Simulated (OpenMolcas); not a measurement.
**Re²⁺ among point charges: CASSCF and CASPT2 levels and susceptibility**

Aim: the splitting of the states of Re²⁺ in the field of 6 point charges, its lowest levels with spin-orbit coupling and its magnetic susceptibility.

Method: state-averaged CASSCF and CASPT2, spin-orbit coupling by RASSI with atomic mean-field integrals. Code: OpenMolcas 26.06.

### 1 The atom as given

| Property | Result |
| --- | --- |
| Species | Re²⁺ (rhenium, Z = 75, 73 electrons) |
| Basis | ANO-RCC-VTZP [8s7p5d3f2g1h], 104 functions |
| Scalar Hamiltonian | DKH2, point nucleus |
| Inactive shells | 1s 2s 2p 3s 3p 3d 4s 4p 4d 4f 5s 5p |
| Active space | 5 electrons in 5 orbitals (5d) |
| Some configurations of this space | 5d5 |
| Orbitals | optimised for each spin and parity, averaged over all roots |

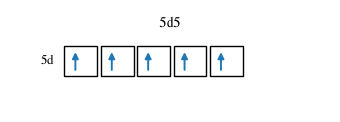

The shells outside the core, filled by Hund's rule for the drawing.

The ion sits among 6 point charges of -1.7 e arranged as an octahedron (Oh), 2.17 Å from the ion.

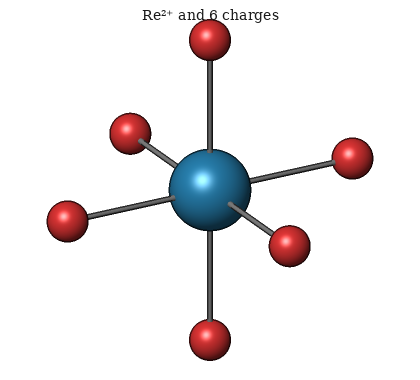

The ion and the point charges (red).

The work runs as a chain of OpenMolcas steps in one folder; each step below is one input file. Labels, J, g values, rates, χT and fits are worked out afterwards by a script from the matrices that RASSI stores. The input lists half of the charges; inversion (Group=XYZ) makes the rest.

### 2 GATEWAY and SEWARD: basis and integrals

Contents of a.inp:

```
&GATEWAY
Coord
1

Re 0.0 0.0 0.0
Basis=ANO-RCC-VTZP
Group=XYZ
NoMove
AngMom=0.0 0.0 0.0
AMFI
XField
3 Angstrom 0
2.170000 0.000000 0.000000 -1.700000
0.000000 2.170000 0.000000 -1.700000
0.000000 0.000000 2.170000 -1.700000
&SEWARD
```

Command:

```console
$ OMP_NUM_THREADS=1 MOLCAS_MEM=1689 MOLCAS_PROJECT=a pymolcas a.inp > a.log
```

Standard output:

```text
Basis set label: RE.ANO-RCC...8S7P5D3F2G1H.

      Electronic valence basis set:
      ------------------
      Associated Effective Charge  75.000000 au
      Associated Actual Charge     75.000000 au
      Nuclear Model: Point charge

      Shell  nPrim  nBasis  Cartesian Spherical Contaminant
         s      24       8        X
         p      21       7        X
         d      15       5                 X
         f      11       3                 X
         g       4       2                 X
         h       2       1                 X
                  Relativistic Douglas-Kroll-Hess integrals:
                    - DKH order of Hamiltonian: 2
                    - DKH order of Properties : 0
                  Atomic mean-field integrals
```

### 3 Reference wave functions, sextets of even parity, 1 root

Contents of a.inp:

```
&RASSCF
FileOrb=start.orb
Symmetry=1
Spin=6
nActEl=5 0 0
Inactive=15 19
Ras2=5 0
CIRoot=1 1 1
SDav=1
CIMx=300
Iter=120 100
PrWF=0.3
OrbListing=Nothing
MaxOrb=0
>>> COPY $Project.JobIph JOB001
```

Command:

```console
$ OMP_NUM_THREADS=1 MOLCAS_MEM=1689 MOLCAS_PROJECT=a pymolcas a.inp > a.log
```

start.orb holds the contracted functions of the basis, ordered by shell, or the orbitals of the step before.

Standard output (excerpt; [...] marks lines left out):

```text
[...]
      Number of active orbitals                  5
[...]
      Spin quantum number                      2.5
[...]
      Active orbitals                            5   0
[...]
      Number of CSFs                             1
      Number of root(s) required                 1
[...]
      Convergence after 11 iterations
[...]
      Natural orbitals and occupation numbers for root  1
      sym 1:   1.000000   1.000000   1.000000   1.000000   1.000000
::    RASSCF root number  1 Total energy: -16680.80375689
```

### 4 CASSCF: quartets of even parity, 24 roots

Contents of a.inp:

```
&RASSCF
FileOrb=start.orb
Symmetry=1
Spin=4
nActEl=5 0 0
Inactive=15 19
Ras2=5 0
CIRoot=24 24 1
SDav=24
CIMx=300
Iter=120 100
PrWF=0.3
OrbListing=Nothing
MaxOrb=0
>>> COPY $Project.JobIph JOB002
```

Standard output (excerpt; [...] marks lines left out):

```text
[...]
      Number of active orbitals                  5
[...]
      Spin quantum number                      1.5
[...]
      Active orbitals                            5   0
[...]
      Number of CSFs                            24
      Number of root(s) required                24
[...]
      Convergence after 10 iterations
[...]
      Natural orbitals and occupation numbers for root  1
      sym 1:   1.001775   1.963587   0.997876   1.000361   0.036401
      Natural orbitals and occupation numbers for root  2
      sym 1:   1.963400   1.000563   1.002135   0.997320   0.036582
      Natural orbitals and occupation numbers for root  3
      sym 1:   1.000214   1.001390   0.036258   1.963735   0.998403
::    RASSCF root number  1 Total energy: -16680.74684019
::    RASSCF root number  2 Total energy: -16680.74684019
::    RASSCF root number  3 Total energy: -16680.74684019
[...]
::    RASSCF root number 21 Total energy: -16680.62115465
::    RASSCF root number 22 Total energy: -16680.59755430
::    RASSCF root number 23 Total energy: -16680.59755430
::    RASSCF root number 24 Total energy: -16680.59755430
```

### 5 Reference wave functions, doublets of even parity, 75 roots

Contents of a.inp:

```
&RASSCF
FileOrb=start.orb
Symmetry=1
Spin=2
nActEl=5 0 0
Inactive=15 19
Ras2=5 0
CIRoot=75 75 1
SDav=75
CIMx=300
Iter=120 100
PrWF=0.3
OrbListing=Nothing
MaxOrb=0
>>> COPY $Project.JobIph JOB003
```

Command:

```console
$ OMP_NUM_THREADS=1 MOLCAS_MEM=1689 MOLCAS_PROJECT=a pymolcas a.inp > a.log
```

Standard output (excerpt; [...] marks lines left out):

```text
[...]
      Number of active orbitals                  5
[...]
      Spin quantum number                      0.5
[...]
      Active orbitals                            5   0
[...]
      Number of CSFs                            75
      Number of root(s) required                75
[...]
      Convergence after  9 iterations
[...]
      Natural orbitals and occupation numbers for root  1
      sym 1:   1.918848   1.049613   0.090108   1.918281   0.023150
      Natural orbitals and occupation numbers for root  2
      sym 1:   1.954426   1.943181   0.049042   1.014107   0.039244
      Natural orbitals and occupation numbers for root  3
      sym 1:   1.013000   1.944403   0.039068   1.955025   0.048504
::    RASSCF root number  1 Total energy: -16680.73758076
::    RASSCF root number  2 Total energy: -16680.73758076
::    RASSCF root number  3 Total energy: -16680.73758076
[...]
::    RASSCF root number 27 Total energy: -16680.63094630
::    RASSCF root number 28 Total energy: -16680.62856796
::    RASSCF root number 29 Total energy: -16680.62856796
::    RASSCF root number 30 Total energy: -16680.62856796
```

### 6 State interaction with spin-orbit coupling

Contents of a.inp:

```
&RASSI
NrOfJobIphs=3 1 24 75
1
1 2 3 4 5 6 7 8 9 10 11 12 13 14 15 16 17 18 19 20 21 22 23 24
1 2 3 4 5 6 7 8 9 10 11 12 13 14 15 16 17 18 19 20 21 22 23 24 25 26 27
28 29 30 31 32 33 34 35 36 37 38 39 40 41 42 43 44 45 46 47 48 49 50 51
52 53 54 55 56 57 58 59 60 61 62 63 64 65 66 67 68 69 70 71 72 73 74 75
IphNames
JOB001
JOB002
JOB003
EJob
SpinOrbit
DIPRint=1.0
SOCoupling=1000.0
Subsets=2
Property=9
'ANGMOM' 1 'ANGMOM' 2 'ANGMOM' 3 'MLTPL  1' 1 'MLTPL  1' 2 'MLTPL  1' 3
'AMFI' 1 'AMFI' 2 'AMFI' 3
SOProperty=3
'ANGMOM' 1 'ANGMOM' 2 'ANGMOM' 3
```

Standard output:

```text
SPIN-FREE ENERGIES:
  (Shifted by EMIN (a.u.) =     -16680.8037568893)

 SF State       Relative EMIN(au)   Rel lowest level(eV)    D:o, cm**(-1)      L_eff

     1             0.0000000000        0.0000000000              0.0000         0.0
     2             0.0569166975        1.5487822408          12491.7712         3.1
     3             0.0569166975        1.5487822408          12491.7712         3.1
     4             0.0569166975        1.5487822408          12491.7712         3.1
    26             0.0661761314        1.8007442727          14523.9821         4.5
    27             0.0661761314        1.8007442727          14523.9821         4.5
    28             0.0661761314        1.8007442727          14523.9821         4.5
     5             0.0771007429        2.0980180938          16921.6571         3.5
     6             0.0771007429        2.0980180938          16921.6571         3.5
     7             0.0771007429        2.0980180938          16921.6571         3.5
     8             0.1000090594        2.7213851441          21949.4515         3.9
     9             0.1000090594        2.7213851441          21949.4515         3.9
    29             0.1013584488        2.7581038983          22245.6082         4.8
    10             0.1018474074        2.7714091401          22352.9222         3.9
    30             0.1055971835        2.8734457475          23175.9029         5.4
    31             0.1055971835        2.8734457475          23175.9029         5.4
    32             0.1055971835        2.8734457475          23175.9029         5.4
    11             0.1092848177        2.9737913865          23985.2451         2.8
    12             0.1092848177        2.9737913865          23985.2451         2.8
    13             0.1092848177        2.9737913865          23985.2451         2.8
    33             0.1093000934        2.9742070595          23988.5977         4.9
    34             0.1093000934        2.9742070595          23988.5977         4.9
    35             0.1093000934        2.9742070595          23988.5977         4.9
    36             0.1152337508        3.1356701011          25290.8850         4.8
    37             0.1152337508        3.1356701011          25290.8850         4.8
    14             0.1265994252        3.4449458575          27785.3622         2.1
    15             0.1265994252        3.4449458575          27785.3622         2.1
    38             0.1356708686        3.6917924078          29776.3139         3.8
    39             0.1356708686        3.6917924078          29776.3139         3.8
    40             0.1356708686        3.6917924078          29776.3139         3.8
    41             0.1419734751        3.8632950682          31159.5761         5.7
    17             0.1444530219        3.9307669738          31703.7737         2.5
    18             0.1444530219        3.9307669738          31703.7737         2.5
    16             0.1444530219        3.9307669738          31703.7737         2.5
    42             0.1446384260        3.9358120764          31744.4652         4.6
    43             0.1446384260        3.9358120764          31744.4652         4.6
    44             0.1473961106        4.0108524962          32349.7070         4.8
    45             0.1473961106        4.0108524962          32349.7070         4.8
    46             0.1473961106        4.0108524962          32349.7070         4.8
    47             0.1563849357        4.2554508897          34322.5261         3.4
Eigenvalues of complex Hamiltonian:
   -----------------------------------
  (Shifted by EMIN (a.u.) =     -16680.8037568893)

 SO State       Relative EMIN(au)   Rel lowest level(eV)    D:o, cm**(-1)     J-value

     1            -0.0100635889        0.0000000000              0.0000         2.0
     2            -0.0100635889        0.0000000000              0.0000         2.0
     3            -0.0093333235        0.0198715331            160.2747         1.6
     4            -0.0093333235        0.0198715331            160.2747         1.9
     5            -0.0093333235        0.0198715331            160.2747         2.3
     6            -0.0093333235        0.0198715331            160.2747         2.2
     7             0.0270212906        1.0091309804           8139.1903         2.9
     8             0.0270212906        1.0091309804           8139.1903         2.9
     9             0.0465179437        1.5396619368          12418.2110         2.8
    10             0.0465179437        1.5396619366          12418.2110         3.1
    11             0.0465179437        1.5396619368          12418.2110         2.8
    12             0.0465179437        1.5396619366          12418.2110         3.1
    13             0.0488142350        1.6021472073          12922.1887         2.8
    14             0.0488142350        1.6021472074          12922.1887         2.8
    15             0.0488142350        1.6021472073          12922.1887         2.8
    16             0.0488142350        1.6021472074          12922.1887         2.8
    17             0.0548039764        1.7651363745          14236.7850         2.4
    18             0.0548039764        1.7651363745          14236.7850         2.4
    19             0.0613967216        1.9445341082          15683.7253         3.2
    20             0.0613967216        1.9445341082          15683.7253         3.1
    21             0.0613967216        1.9445341083          15683.7253         2.9
    22             0.0613967216        1.9445341082          15683.7253         3.2
    23             0.0624138996        1.9722129338          15906.9701         2.8
    24             0.0624138996        1.9722129338          15906.9701         2.8
    25             0.0718001398        2.2276255406          17967.0117         3.5
    26             0.0718001398        2.2276255406          17967.0117         3.5
    27             0.0729921714        2.2600623740          18228.6324         3.2
    28             0.0729921714        2.2600623740          18228.6324         3.2
    29             0.0729921714        2.2600623741          18228.6324         3.1
    30             0.0729921714        2.2600623741          18228.6324         3.1
    31             0.0757315381        2.3346043392          18829.8539         3.6
    32             0.0757315382        2.3346043395          18829.8539         3.4
    33             0.0757315381        2.3346043392          18829.8539         3.6
    34             0.0757315382        2.3346043395          18829.8539         3.4
    35             0.0758782894        2.3385976448          18862.0621         3.3
    36             0.0758782894        2.3385976448          18862.0621         3.3
    37             0.0848254362        2.5820619122          20825.7338         3.4
    38             0.0848254362        2.5820619126          20825.7338         3.4
    39             0.0848254362        2.5820619122          20825.7338         3.4
    40             0.0848254362        2.5820619126          20825.7338         3.4
    41             0.0851453741        2.5907678666          20895.9521         3.8
Weights of the five most important spin-orbit-free states for each spin-orbit state.

 SO State  Total energy (au)           Spin-free states, spin, and weights
 -------------------------------------------------------------------------------------------------------
    1        -0.010064       1 2.5  0.8434    3 1.5  0.0368    2 1.5  0.0368    4 1.5  0.0368   27 0.5  0.0062
    2        -0.010064       1 2.5  0.8434    3 1.5  0.0368    4 1.5  0.0368    2 1.5  0.0368   27 0.5  0.0062
    3        -0.009333       1 2.5  0.8816    2 1.5  0.0393    4 1.5  0.0377    3 1.5  0.0130   18 1.5  0.0052
    4        -0.009333       1 2.5  0.8816    2 1.5  0.0359    4 1.5  0.0313    3 1.5  0.0228   18 1.5  0.0056
    5        -0.009333       1 2.5  0.8816    3 1.5  0.0443    2 1.5  0.0237    4 1.5  0.0220   17 1.5  0.0053
    6        -0.009333       1 2.5  0.8816    3 1.5  0.0398    4 1.5  0.0290    2 1.5  0.0211   16 1.5  0.0057
    7         0.027021      27 0.5  0.1661   26 0.5  0.1661   28 0.5  0.1661    1 2.5  0.1002    2 1.5  0.0877
    8         0.027021      27 0.5  0.1661   26 0.5  0.1661   28 0.5  0.1661    1 2.5  0.1002    2 1.5  0.0877
    9         0.046518       4 1.5  0.2646    3 1.5  0.2517   28 0.5  0.1606   27 0.5  0.1075    2 1.5  0.1057
   10         0.046518       2 1.5  0.3086   26 0.5  0.1764    3 1.5  0.1636    4 1.5  0.1497   27 0.5  0.0762
   11         0.046518       4 1.5  0.2708    3 1.5  0.2458   28 0.5  0.1583   27 0.5  0.1100    2 1.5  0.1053
   12         0.046518       2 1.5  0.3097   26 0.5  0.1771    3 1.5  0.1681    4 1.5  0.1441   27 0.5  0.0722
```

These steps took 33 s in all on 1 thread of Arm Neoverse V1, shared host.

Spin-free states, with their symmetry labels:

| state | degeneracy | E (cm-1) | free-ion L (%) |
| --- | --- | --- | --- |
| 6A1 | 1 | 0 | S (100) |
| 4T1 | 3 | 12492 | G (59) |
| 2T2 | 3 | 14524 | I (32) |
| 4T2 | 3 | 16922 | G (58) |
| 4E | 2 | 21949 | G (97) |
| 2A2 | 1 | 22246 | I (56) |
| 4A1 | 1 | 22353 | G (100) |
| 2T1 | 3 | 23176 | I (61) |
| 4T2 | 3 | 23985 | D (63) |
| 2T2 | 3 | 23989 | I (52) |
| 2E | 2 | 25291 | I (38) |
| 4E | 2 | 27785 | D (97) |
| 2T1 | 3 | 29776 | F (42) |
| 2A1 | 1 | 31160 | I (88) |
| 4T1 | 3 | 31704 | F (45) |
| 2E | 2 | 31744 | I (49) |
| 2T2 | 3 | 32350 | I (50) |
| 2T2 | 3 | 34323 | D (51) |
| 2A1 | 1 | 35337 | G (79) |
| 2E | 2 | 37928 | G (78) |
| 2T1 | 3 | 38450 | H (72) |
| 2T2 | 3 | 38730 | F (57) |
| 4A2 | 1 | 38898 | F (100) |
| 4T1 | 3 | 40077 | F (52) |

With spin-orbit coupling:

| E (cm-1) | Degeneracy | Label | 2S+1 | g |
| --- | --- | --- | --- | --- |
| 0.0 | 2 | Γ7 | 6 | 3.20 3.20 3.20 |
| 160.3 | 4 | Γ8 | 6 |  |
| 8139 | 2 | Γ7 | 2 | 2.37 2.37 2.37 |
| 12418 | 4 | Γ8 | 4 |  |
| 12922 | 4 | Γ8 | 4 |  |
| 14237 | 2 | Γ6 | 4 | 2.55 2.55 2.55 |
| 15684 | 4 | Γ8 | 4 |  |
| 15907 | 2 | Γ7 | 4 | 1.50 1.50 1.50 |
| 17967 | 2 | Γ6 | 4 | 3.30 3.30 3.30 |
| 18229 | 4 | Γ8 | 4 |  |
| 18830 | 4 | Γ8 | 2 |  |
| 18862 | 2 | Γ7 | 4 | 2.17 2.17 2.17 |
| 20826 | 4 | Γ8 | 4 |  |
| 20896 | 2 | Γ7 | 4 | 1.19 1.19 1.19 |
| 22122 | 2 | Γ6 | 4 | 0.52 0.52 0.52 |
| 22756 | 4 | Γ8 | 4 |  |
| 23313 | 4 | Γ8 | 4 |  |
| 23604 | 2 | Γ7 | 2 | 2.00 2.00 2.00 |
| 24057 | 2 | Γ6 | 4 | 3.42 3.42 3.42 |
| 25526 | 4 | Γ8 | 4 |  |
| 26203 | 4 | Γ8 | 4 |  |
| 26448 | 4 | Γ8 | 4 |  |
| 26982 | 2 | Γ6 | 2 | 0.42 0.42 0.42 |
| 27155 | 2 | Γ7 | 4 | 1.11 1.11 1.11 |

The table of states holds 24 of 43 computed; the rest, higher up, is left out. Principal g values are given for doublets only; a zero marks a field direction without first-order Zeeman splitting.

Powder χT (cm³ K/mol): 1.02 at 2 K, 1.10 at 5 K, 1.23 at 10 K, 1.50 at 20 K, 2.30 at 50 K, 3.24 at 100 K, 3.66 at 150 K, 3.84 at 200 K, 3.93 at 250 K, 3.98 at 300 K.

A ligand-field fit to the states below 45000 cm-1 gives 10Dq = 11618 cm-1, B = 748 cm-1 and C = 2890 cm-1 (C/B = 3.86), with a deviation of 488 cm-1.

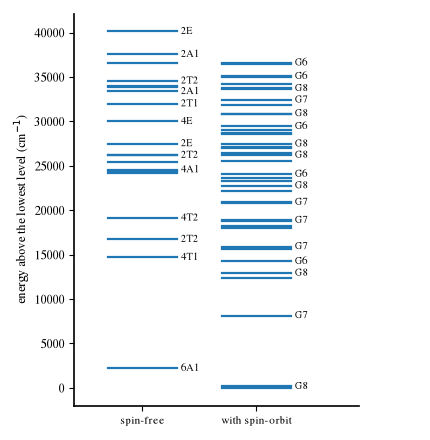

The states in the field without (left) and with (right) spin-orbit coupling.

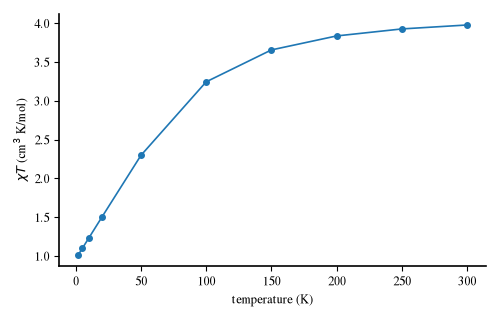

χT against temperature.

Orbitals of the lowest block (energies include the constant potential of the surroundings):

| shell | space | energy (hartree) | mean occupation | ⟨r²⟩ (bohr²) |
| --- | --- | --- | --- | --- |
| 1s | inactive | -2641.0570 | 2.000 | 0.000416 |
| 2s | inactive | -461.9567 | 2.000 | 0.00679 |
| 2p | inactive | -404.6051 | 6.000 | 0.00563 |
| 3s | inactive | -107.8645 | 2.000 | 0.0443 |
| 3p | inactive | -90.5374 | 6.000 | 0.0450 |
| 3d | inactive | -70.0340 | 10.000 | 0.0377 |
| 4s | inactive | -22.2591 | 2.000 | 0.220 |
| 4p | inactive | -16.4411 | 6.000 | 0.248 |
| 4d | inactive | -8.8331 | 10.000 | 0.289 |
| 4f | inactive | -0.3604 | 14.000 | 0.405 |
| 5s | inactive | -1.8365 | 2.000 | 1.25 |
| 5p | inactive | -0.2606 | 6.000 | 1.67 |
| 5d | RAS2 |  | 5.000 | 3.85 |

[end of part 1 of 2]
